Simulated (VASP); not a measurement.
# GaP with r2SCAN + rVV10: from relaxation to properties, part 5 of 7

How well does r2SCAN + rVV10 reproduce what experiment finds for GaP? The cell is relaxed first, and properties follow on it. The start is a cell from a database of measured crystal structures.

VASP 6.6.1, plane waves and PAW; the level of theory is named at each step.

So far. Step 12 (Volume scan with r2SCAN + rVV10 (run 6)): The run ends at a pressure of -3.23 GPa.

### 13. Volume scan with r2SCAN + rVV10 (run 7)

Level of this step: r2SCAN with rVV10; plane waves and PAW (Ga_d, P) (VASP).

A prediction first. A parabola through the 6 pressures of evenly scaled cells so far, P = 0.05 -91.8 t +210 t² GPa with t = ln(V/V₁) and V₁ the volume at scale 1, gives -4.58 GPa at t = +0.0583.

Contents of INCAR:

```
SYSTEM = GaP
PREC = Accurate
ENCUT = 400
EDIFF = 1E-06
NELM = 100
ISMEAR = 0
SIGMA = 0.05
LREAL = .FALSE.
ALGO = Normal
METAGGA = R2SCAN
LUSE_VDW = .TRUE.
IVDW_NL = 2
BPARAM = 11.95
CPARAM = 0.0093
LASPH = .TRUE.
NBANDS = 15
LORBIT = 11
LWAVE = .FALSE.
LCHARG = .FALSE.
KPAR = 2
ISIF = 2
```

Contents of POSCAR:

```
GaP
1.0
    0.0000000000      2.7679373759      2.7679373759
    2.7679373759      0.0000000000      2.7679373759
    2.7679373759      2.7679373759      0.0000000000
Ga P
1 1
Direct
    0.0000000000      0.0000000000      0.0000000000
    0.2500000000      0.2500000000      0.2500000000
```

Contents of KPOINTS:

```
Automatic mesh
0
Gamma
7 7 7
0 0 0
```

Potentials, in the order of the species: Ga_d and P (PBE family, release 64).

Launch:

```bash
$ mpirun -np 2 vasp_std
```

The program printed:

```text
[... set-up lines as in an earlier step ...]
 entering main loop
       N       E                     dE             d eps       ncg     rms          rms(c)
Total rVV10 correction in eV:      0.4994554    20.1367708
Total rVV10 correction in eV:      0.4994554    20.1367708
DAV:   1     0.594069416510E+02    0.59407E+02   -0.81766E+03   600   0.147E+03
DAV:   2    -0.177977036764E+02   -0.77205E+02   -0.74333E+02   705   0.288E+02
DAV:   3    -0.231216116239E+02   -0.53239E+01   -0.53114E+01   698   0.639E+01
DAV:   4    -0.232033157875E+02   -0.81704E-01   -0.81686E-01   792   0.891E+00
DAV:   5    -0.232047948263E+02   -0.14790E-02   -0.14790E-02   733   0.100E+00    0.458E+00
Total rVV10 correction in eV:      0.5061291    20.1367710
Total rVV10 correction in eV:      0.5061291    20.1367710
DAV:   6    -0.209136826946E+02    0.22911E+01   -0.60171E-01   763   0.150E+01    0.293E+00
Total rVV10 correction in eV:      0.5162270    20.1367710
Total rVV10 correction in eV:      0.5162270    20.1367710
DAV:   7    -0.209069490913E+02    0.67336E-02   -0.19854E-01   719   0.372E+00    0.154E+00
[...]
Total rVV10 correction in eV:      0.5222372    20.1367710
Total rVV10 correction in eV:      0.5222372    20.1367710
DAV:   9    -0.209111096312E+02   -0.20549E-03   -0.17757E-03   663   0.432E-01    0.737E-02
Total rVV10 correction in eV:      0.5221772    20.1367710
Total rVV10 correction in eV:      0.5221772    20.1367710
DAV:  10    -0.209110961281E+02    0.13503E-04   -0.13183E-04   733   0.924E-02    0.409E-02
Total rVV10 correction in eV:      0.5224604    20.1367710
Total rVV10 correction in eV:      0.5224604    20.1367710
DAV:  11    -0.209110880837E+02    0.80444E-05   -0.16469E-05   698   0.418E-02    0.537E-03
Total rVV10 correction in eV:      0.5225019    20.1367710
Total rVV10 correction in eV:      0.5225019    20.1367710
DAV:  12    -0.209110856052E+02    0.24785E-05   -0.14932E-06   611   0.108E-02    0.304E-03
Total rVV10 correction in eV:      0.5225049    20.1367710
Total rVV10 correction in eV:      0.5225049    20.1367710
DAV:  13    -0.209110858737E+02   -0.26849E-06   -0.28481E-07   377   0.714E-03
Total rVV10 correction in eV:      0.5225022    20.1367710
Total rVV10 correction in eV:      0.5225022    20.1367710
Total rVV10 correction in eV:      0.5225060    20.1367710
Total rVV10 correction in eV:      0.5225060    20.1367710
   1 F= -.20911086E+02 E0= -.20911086E+02  d E =-.251885E-16
```

Run time: 45 s. Hardware: 2 MPI ranks of Intel Xeon Platinum 8488C (Sapphire Rapids), shared host; peak memory 0.49 GiB; 87 s of CPU time.

Parts of OUTCAR (step 13):

```text
  Total       -1.2188953     -1.2188953     -1.2188953     -0.0000000      0.0000000      0.0000000
  in kB      -46.0445476    -46.0445476    -46.0445476     -0.0000000      0.0000000      0.0000000
  external PRESSURE =     -46.0445476 kB  Pullay stress =       0.0000000 kB

 POSITION                                       TOTAL-FORCE (eV/Angst)
 -----------------------------------------------------------------------------------
      0.00000      0.00000      0.00000        -0.000000     -0.000000      0.000000
      1.38397      1.38397      1.38397         0.000000      0.000000     -0.000000
 -----------------------------------------------------------------------------------
    total drift:                               -0.000006     -0.000006     -0.000006

  FREE ENERGIE OF THE ION-ELECTRON SYSTEM (eV)
  ---------------------------------------------------
  free  energy   TOTEN  =       -20.9110858737 eV

  energy  without entropy=      -20.9110858737  energy(sigma->0) =      -20.91108587

[... 1 part as in an earlier step ...]

[... 2 further parts left out ...]
[key lines of the parts left out:]
E-fermi :   4.2617
```

The pressure falls from -3.23 to -4.60 GPa. The parabola predicted -4.58 GPa, +0.02 GPa off.

### 14. The series together

Times are for 2 MPI ranks of Intel Xeon Platinum 8488C (Sapphire Rapids), shared host. The series side by side:

```tsv
no.	volume scale	energy above the lowest point (meV/atom)	pressure (GPa)	gap on the k-mesh (eV)	time	memory (GiB)
1	0.94	25.17	6.537	1.664	60 s	0.49
2	0.96	11.25	4.145	1.706	59 s	0.49
3	0.98	3.01	1.994	1.746	65 s	0.49
4	1	0	0.05428	1.782	62 s	0.49
5	1.02	1.44	-1.681	1.815	58 s	0.49
6	1.04	7.11	-3.226	1.846	62 s	0.49
7	1.06	16.39	-4.604	1.874	45 s	0.49
```

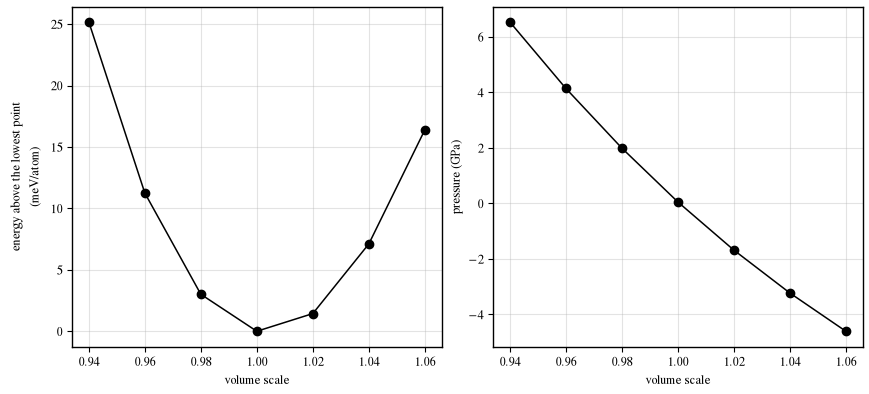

The series as plots.

### 15. Fit for r2SCAN + rVV10

This step: Birch-Murnaghan fit, r2SCAN with rVV10; plane waves and PAW (VASP 6.6.1).

Derived from the runs above.

This step gave:

```
pressure derivative of the bulk modulus : 4.543
r.m.s. error of the fit                 : 2.29e-5 eV/atom
minimum inside the sampled range        : yes
bulk modulus                            : 90.50 GPa
equilibrium volume of the fit           : 20.07 Å³/atom
```

Energy above the fitted minimum against volume:

```tsv
volume (Å³/atom)	energy above the fitted minimum (eV/atom)
18.806	0.0253
19.206	0.0113
19.606	0.00311
20.006	9.2e-5
20.406	0.00153
20.806	0.00720
21.206	0.0165
```

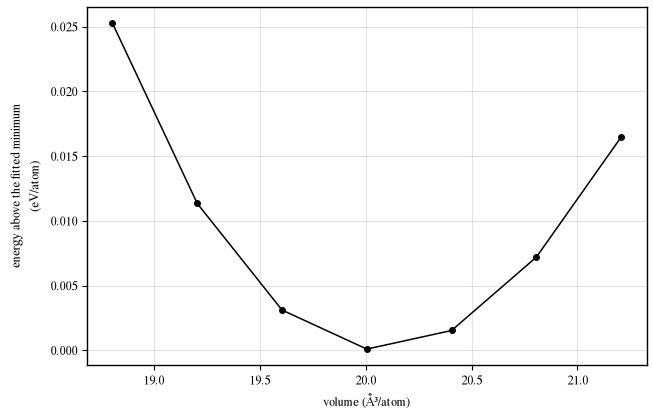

Energy above the fitted minimum against volume.

The fitted volume lies +0.31 % from the relaxed one. At a finite cutoff and mesh the minimum of the energy and the zero of the stress don't quite coincide, and the relaxation stops at a threshold.

### 16. Independent-particle dielectric function (r2SCAN + rVV10)

This step: r2SCAN with rVV10; plane waves and PAW (Ga_d, P) (VASP 6.6.1).

LOPTICS sums transitions from filled to empty bands. The mesh is finer than in the run before. NBANDS is raised for it.

Edit INCAR of step 13 so:

```diff
@@ -15,3 +15,3 @@
 LASPH = .TRUE.
-NBANDS = 15
+NBANDS = 25
 LORBIT = 11
@@ -20,2 +20,4 @@
 KPAR = 2
-ISIF = 2
+LOPTICS = .TRUE.
+NEDOS = 1500
+CSHIFT = 0.1
```

Contents of POSCAR:

```
GaP
1.0
    0.0000000000      2.7146945537      2.7146945537
    2.7146945537      0.0000000000      2.7146945537
    2.7146945537      2.7146945537      0.0000000000
Ga P
1 1
Direct
    0.0000000000      0.0000000000      0.0000000000
    0.2500000000      0.2500000000      0.2500000000
```

Contents of KPOINTS:

```
Automatic mesh
0
Gamma
11 11 11
0 0 0
```

Launch:

```bash
$ mpirun -np 2 vasp_std
```

The program printed:

```text
[... set-up lines as in an earlier step ...]
 entering main loop
       N       E                     dE             d eps       ncg     rms          rms(c)
Total rVV10 correction in eV:      0.4882326    20.1367708
Total rVV10 correction in eV:      0.4882326    20.1367708
DAV:   1     0.840685004242E+02    0.84069E+02   -0.68822E+03  3318   0.923E+02
DAV:   2    -0.128311706659E+02   -0.96900E+02   -0.88164E+02  3032   0.260E+02
DAV:   3    -0.230412821657E+02   -0.10210E+02   -0.10098E+02  3465   0.560E+01
DAV:   4    -0.232276941097E+02   -0.18641E+00   -0.18630E+00  3163   0.800E+00
DAV:   5    -0.232294118225E+02   -0.17177E-02   -0.17175E-02  3738   0.772E-01    0.489E+00
Total rVV10 correction in eV:      0.4950538    20.1367720
Total rVV10 correction in eV:      0.4950538    20.1367720
DAV:   6    -0.209568901336E+02    0.22725E+01   -0.37881E-01  2973   0.936E+00    0.318E+00
Total rVV10 correction in eV:      0.5053356    20.1367720
Total rVV10 correction in eV:      0.5053356    20.1367720
DAV:   7    -0.209455156255E+02    0.11375E-01   -0.15295E-01  3279   0.244E+00    0.163E+00
Total rVV10 correction in eV:      0.5094952    20.1367720
Total rVV10 correction in eV:      0.5094952    20.1367720
DAV:   8    -0.209490866877E+02   -0.35711E-02   -0.83363E-03  3369   0.493E-01    0.627E-01
Total rVV10 correction in eV:      0.5111549    20.1367720
Total rVV10 correction in eV:      0.5111549    20.1367720
DAV:   9    -0.209490933710E+02   -0.66833E-05   -0.12382E-03  3216   0.287E-01    0.632E-02
Total rVV10 correction in eV:      0.5111516    20.1367720
Total rVV10 correction in eV:      0.5111516    20.1367720
DAV:  10    -0.209490821457E+02    0.11225E-04   -0.11564E-04  3256   0.529E-02    0.377E-02
Total rVV10 correction in eV:      0.5114371    20.1367720
Total rVV10 correction in eV:      0.5114371    20.1367720
DAV:  11    -0.209490719606E+02    0.10185E-04   -0.10329E-05  3184   0.167E-02    0.847E-03
Total rVV10 correction in eV:      0.5114745    20.1367720
Total rVV10 correction in eV:      0.5114745    20.1367720
DAV:  12    -0.209490723501E+02   -0.38954E-06   -0.76027E-07  3029   0.570E-03
Total rVV10 correction in eV:      0.5114696    20.1367720
Total rVV10 correction in eV:      0.5114696    20.1367720
Total rVV10 correction in eV:      0.5114737    20.1367720
Total rVV10 correction in eV:      0.5114737    20.1367720
   1 F= -.20949072E+02 E0= -.20949072E+02  d E =-.173657E-10
 optical routines
 imaginary and real dielectric function
 direction            1
 direction            2
 direction            3
```

The job ended after 2.4 min (2 MPI ranks; peak memory 0.53 GiB).

From OUTCAR (step 16):

```text
   k-points           NKPTS =     56   k-points in BZ     NKDIM =     56   number of bands    NBANDS=     25

   NELECT =      18.0000    total number of electrons

 E-fermi :   4.7686

 k-point     1 :       0.0000    0.0000    0.0000
  band No.  band energies     occupation
    ...
      5     -10.3002      2.00000
      6      -8.5491      2.00000
      7       4.5742      2.00000
      8       4.5742      2.00000
      9       4.5742      2.00000
     10       7.0022      0.00000
     11       8.7482      0.00000
     12       8.7483      0.00000
     13       8.7483      0.00000
     14      14.0049      0.00000
    ...

  Total        0.0208067      0.0208067      0.0208067      0.0000000      0.0000000      0.0000000
  in kB        0.8331460      0.8331460      0.8331460      0.0000000      0.0000000      0.0000000
  external PRESSURE =       0.8331460 kB  Pullay stress =       0.0000000 kB

  FREE ENERGIE OF THE ION-ELECTRON SYSTEM (eV)
  ---------------------------------------------------
  free  energy   TOTEN  =       -20.9490723501 eV

  energy  without entropy=      -20.9490723501  energy(sigma->0) =      -20.94907235

 plasma frequency squared (from intraband transitions) (eV^2)
  --------------------------------------------------------------------------------------
       0.000       0.000       0.000
       0.000       0.000       0.000
       0.000       0.000       0.000

[... 9 parts as in an earlier step ...]

[... 8 further parts left out ...]
```

These are independent-particle spectra without excitons or local fields, and fine structure depends on the mesh and on CSHIFT.

This step gave:

```
SCF cycles                     : 12
bands                          : 25
irreducible k-points           : 56
free energy (TOTEN)            : -20.95 eV
Fermi energy                   : 4.769 eV
pressure                       : 0.08331 GPa
conduction bottom at k         : 0.4545, 0.4545, 0
gap on the k-mesh              : 1.795 eV
least direct gap on the k-mesh : 2.428 eV
```

The imaginary dielectric function, xx has structure finer than the step of the table below, so its rows give means over 1 eV, whole bins alone (the curve runs from 0 to 25.0 eV). Peaks (eV: height): 3.3: 11.2, 4.8: 34.1, 5.7: 21.9.

Imaginary dielectric function, xx against photon energy; means over each step:

```tsv
photon energy (eV)	imaginary dielectric function, xx
1	0.0958
2	0.466
3	5.01
4	12.3
5	19.9
6	13.9
7	5.74
8	3.77
9	2.49
10	1.85
11	1.26
12	0.768
13	0.595
14	0.454
15	0.305
16	0.275
17	0.213
18	0.230
19	0.232
20	0.221
21	0.199
22	0.147
23	0.123
24	0.115
```

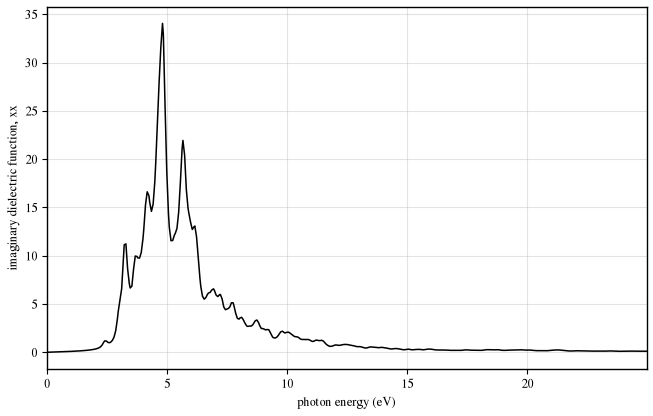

Imaginary dielectric function, xx against photon energy.

Table of real dielectric function, xx by photon energy:

```tsv
photon energy (eV)	real dielectric function, xx
0.0	9.63
2.5	13.5
5.0	-8.78
7.5	-4.11
10.0	-2.11
12.5	-1.11
15.0	-0.364
17.5	0.0670
20.0	0.251
22.5	0.385
```

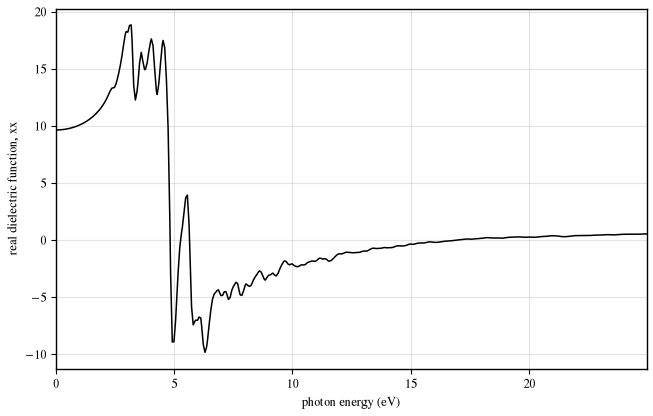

Real dielectric function, xx against photon energy.

The mean of ε2 over directions passes 5 % of its top at 2.87 eV, against a least direct gap of 2.43 eV on this mesh, so the first direct transitions are weak, forbidden or few. The indirect gap (1.78 eV in the band run) doesn't show, since phonons are left out.

[end of part 5 of 7]

[Lines on the potential files, build, host, timing and source positions are cut from VASP's logs without a mark.]

[Logs are printed without paths, hosts, clocks, repeated set-up lines and the standing remarks that a program may print on its own settings, such as how far it seeks lower states.]

[Hosts, paths, dates, database ids (printed as entryN), source tags and the programs' standing remarks are cut or masked in the printed files.]

[A measured line is paired with the nearest computed mode of its activity, which favours agreement.]

[In band tables of VASP the shares of atoms and orbitals are scaled to a sum of 1 inside the atoms' spheres.]
